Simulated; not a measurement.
# AlH3 (R-3c): Ru_Al, q = +1, part 3 of 3

How does the lattice of AlH3 (R-3c) respond to Ru_Al at charge +1, and which states lie at the filling edge? The model is a cell of 64 host atoms with 1 Al taken out and 1 Ru put in.

Plane-wave PAW DFT, PBEsol; relaxation and single points of a defect supercell at fixed charge in a uniform background.

So far. Step 2 (Geometry, PBEsol): After 100 cycles the residual stands at 0.16, against 0.90 at cycle 51 and a least value of 0.16. The cap of 100 cycles in the input ended the loop.

### Step 4. Levels and charges at this geometry

Level of this step: plane-wave PAW DFT, PBEsol; single point of a charged defect supercell on the structure relaxed with PBEsol.

Defect states can disperse in a cell of this size, so the energy is taken again at a 2×2×2 shifted mesh, on the relaxed structure. This run also reports how far each state near the gap is spread.

The sampling is now a 2×2×2 shifted mesh.

File qp1.point/input.yaml:

```yaml
crystal:
  checkpoint: "../qp1.relax_smeared.run"
  host: checkpoint
total_charge: 1
basis:
  ecutwfc: 420
  xc_grid: 2
hamiltonian:
  xc: pbesol
kpoints:
  mp_grid: { grid: [2, 2, 2], shift: [0.5, 0.5, 0.5] }
scf:
  occupations: { method: fermi_dirac, width: 0.01 }
  max_iter: 100
output:
  forces: true
  eigenvalues: true
  charged_corrections:
    epsilon: [4.97, 4.97, 5.17]
    static_epsilon: [11.61, 11.61, 14.44]
    defect_position: [0.5, 0.5, 0.5]
  eigenstates: { localisation: true }
  populations: true
checkpoint:
  read: "../qp1.relax_smeared.run"
  write: "../qp1.point.run"
  compress: false
  write_wavefunctions: false
  write_every: 100000
```

Run with:

```console
$ dft run input.yaml --threads 2 --pin off --max-ram 3768MiB --backend cpu --events-out ev --progress --plain --runs-dir out
```

Numbers of over 12 decimals in the logs are rounded to 6 here.

What it wrote:

```text
[...]
crystal.checkpoint: the structure is that of <dir>, a `relax` run, at its step 19: its result, under pbesol at a charge of 1 e; 64 atoms read, 0 with a starting moment; crystal.structure_sha256 for this input is
[...]
Crystal: 64 atoms, lattice volume = 513.518 Å³
Basis set: ecut = 420 eV, 10017 PW (Γ), exchange–correlation on 128×128×128 points (8 copies of the dense FFT grid, shifted against one another)
Bands: 118, of which v1, the nominal top of the filled ones, is band 54 counted from 1 (53 counted from 0)
Symmetry: 1 space group operations
[...]
k-points: 4 of 8 (time reversal used)
[...]
Stability of the state it starts from, as read at its close in the unpolarized treatment: not read negative (Ritz values of 1 − χ₀K, real part plus size of imaginary part, from 1.1 to 1.2, by its mixing steps under no symmetry)
[...]
iter 1 solved again at ethr=5.01e-5 eV; its pass at ethr=3.10e-3 eV (dr2=5.41e-2 eV) is discarded
[...]
SCF iter   6: F=-14438.538670 eV  HF=-14438.538670 eV  |F-HF|=3.07e-9  |Δ(HF+E_count)|=   1.01e-7  Δρ=1.92e-6  dr2=1.88e-8  ethr=9.26e-11  ⟨swp⟩=8.8  Hψ=2208  notcnv=0
SCF 1 converged in 6 iterations: F = -14438.538670 eV  dr2 = 1.88e-8
[...]
SCF converged after 6 iterations
Free energy (F): -14438.538670 eV
[...]
Internal energy: -14438.538670 eV  (E = F + TS)
E sigma→0 (E₀):  -14438.538670 eV
Fermi energy:    3.563199 eV
[...]
--- Forces (eV/Å), atoms counted from 1 ---
  atom   1  Al    -0.00348089     0.00260066    -0.01836787
  atom   2  Al    -0.02115039     0.01894368    -0.06962890
  [... 6 atoms left out ...]
  atom   9  Al     0.02664476     0.03877121     0.05136105
  [... 3 atoms left out ...]
  atom  13  H      0.07707379     0.12346153     0.05697964
  [... 9 atoms left out ...]
  atom  23  H      0.07819436    -0.08277478     0.05561134
  [... 4 atoms left out ...]
  atom  28  H      0.04498932    -0.02752135    -0.13553811
  [... 9 atoms left out ...]
  atom  38  H     -0.15416973    -0.03048827     0.09792399
  [... 2 atoms left out ...]
  atom  41  Al    -0.05876844    -0.01834088     0.03964536
  [... 1 atom left out ...]
  atom  43  H     -0.05390601     0.05971602    -0.06664349
  [... 2 atoms left out ...]
  atom  46  H     -0.06452966     0.05089551     0.11091848
  [... 9 atoms left out ...]
  atom  56  H     -0.12403228    -0.12264164    -0.15363345
  [... 1 atom left out ...]
  atom  58  Ru     0.12657350     0.00216736    -0.04993496
  [... 6 atoms left out ...]
  max |Σ_I F_I| component: 1.54e-5 eV/Å
[...]
F Makov-Payne    = n/a  (the rows are of the electrons' constant alone; dft place-levels tells what screens the charge)
[...]
--- Band table (eV) ---
[...]
[... further k-points left out ...]
--- Löwdin populations: 64 sites ---
  site symbol       q [e]
     0     Al      2.3360
     1     Al      2.3136
  [... 6 atoms left out ...]
     8     Al      2.3376
  [... 3 atoms left out ...]
    12      H      1.1372
  [... 9 atoms left out ...]
    22      H      1.1414
  [... 4 atoms left out ...]
    27      H      1.0668
  [... 9 atoms left out ...]
    37      H      1.1080
  [... 2 atoms left out ...]
    40     Al      2.3600
  [... 1 atom left out ...]
    42      H      1.0087
  [... 2 atoms left out ...]
    45      H      1.0032
  [... 9 atoms left out ...]
    55      H      1.1224
  [... 1 atom left out ...]
    57     Ru     15.7671
  [... 6 atoms left out ...]
  spilling = 0.007779 (of n_electrons = 108.000000)
```

The job ended after 27 s (2 threads of Arm Neoverse V2, shared host; peak memory 1 GiB).

Under PBEsol at a 2×2×2 shifted mesh the largest force component on this structure is 0.15 eV/Å, so it isn't at rest in these settings.

States next to the filling edge at the first k-point, on the run's own zero (eigenstates.tsv). The participation number counts the atoms that a state is spread over, of 64; bands count from 0.

```csv
spin,band,energy (eV),occupation,participation,largest share on,share
both,48,1.442,2.00,36.0,H63,0.06
both,49,1.521,2.00,29.3,H31,0.08
both,50,1.613,2.00,33.6,H55,0.07
both,51,1.658,2.00,32.0,H54,0.09
both,52,2.191,2.00,6.0,Ru58,0.39
both,53,2.248,2.00,8.7,Ru58,0.31
both,54,4.896,0.00,29.6,Ru58,0.10
both,55,5.177,0.00,41.3,Ru58,0.07
both,56,5.324,0.00,22.2,Ru58,0.15
both,57,5.489,0.00,36.6,Ru58,0.11
both,58,5.611,0.00,37.6,Ru58,0.11
```

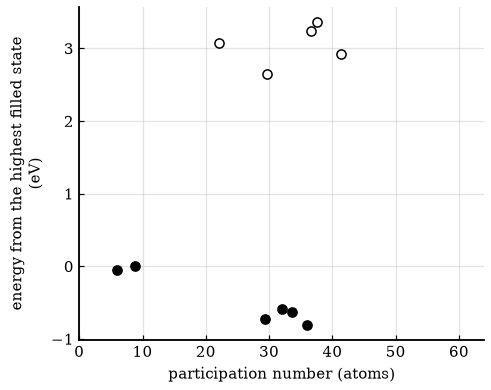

States next to the filling edge at the first k-point: energy against spread. Filled marks are occupied, open marks empty.

Under PBEsol at the first k-point of a 2×2×2 shifted mesh, the highest filled state is spread over 9 of 64 atoms, and the lowest empty one, 2.65 eV above it, is spread over 30 of 64 atoms.

Valence electrons by atom (Löwdin), nearest atoms first, with the excess over far atoms of the same element, which can also hold differences between inequivalent host sites (the log counts sites from 0):

```csv
atom,distance from the centre (Å),electrons,excess
Ru58,0.31,15.767,-
H23,1.45,1.141,-0.051
H38,1.50,1.108,-0.084
H56,1.70,1.122,-0.070
H13,1.71,1.137,-0.055
H28,1.78,1.067,-0.125
H43,1.79,1.009,-0.184
H46,1.93,1.003,-0.189
```

### Step 5. Outcome

- charge: +1
- total moment: none, the run has no spin polarisation
- energy gained in the first finished relaxation of this state as set up: 3.94 eV, from the randomly displaced start
- largest displacement from the ideal sites: 1.43 Å
- neighbours of Ru58: H 1.63, H 1.63, H 1.65, H 1.68, H 1.69, H 1.70, H 1.71 Å
- move of Ru58 off its site: 0.31 Å
- highest filled state at the first k-point: spread over 9 of 64 atoms
- lowest empty state at the first k-point: 2.65 eV above it, spread over 30 of 64 atoms

**Reading.** At charge +1 the cell relaxes by 3.94 eV from its start (a figure that depends in part on that start) in its first finished relaxation; after the last one (PBEsol) atoms stand up to 1.43 Å from the ideal sites; at the first k-point the highest filled state is spread over 9 of 64 atoms and the lowest empty one lies 2.65 eV above it. The energy fell by 3.939 eV from the randomly displaced start; against the sites as typed, H46 ends farthest off, by 1.43 Å, once the mean shift is taken out. Fixed occupations did not converge here, and a width of 0.01 eV did. What this leaves open: the images are only 8.7 Å apart; PBEsol makes the gap too small and tends to spread out bound carriers; spin–orbit coupling, which can matter with heavy atoms, is left out; force components of up to 0.15 eV/Å remain in a run at the final settings.

[Logs are printed without paths, hosts, clocks, repeated set-up lines and the standing remarks that a program may print on its own settings, such as how far it seeks lower states.]

[Hosts, paths, dates, database ids (printed as entryN), source tags and the programs' standing remarks are cut or masked in the printed files.]

[A defect's name tells the site on which it was built; relaxed atoms can leave that site.]

[For some hosts the program warned that the k-mesh of the response run may be too coarse for force constants and the static dielectric constant; such warnings are not shown here.]
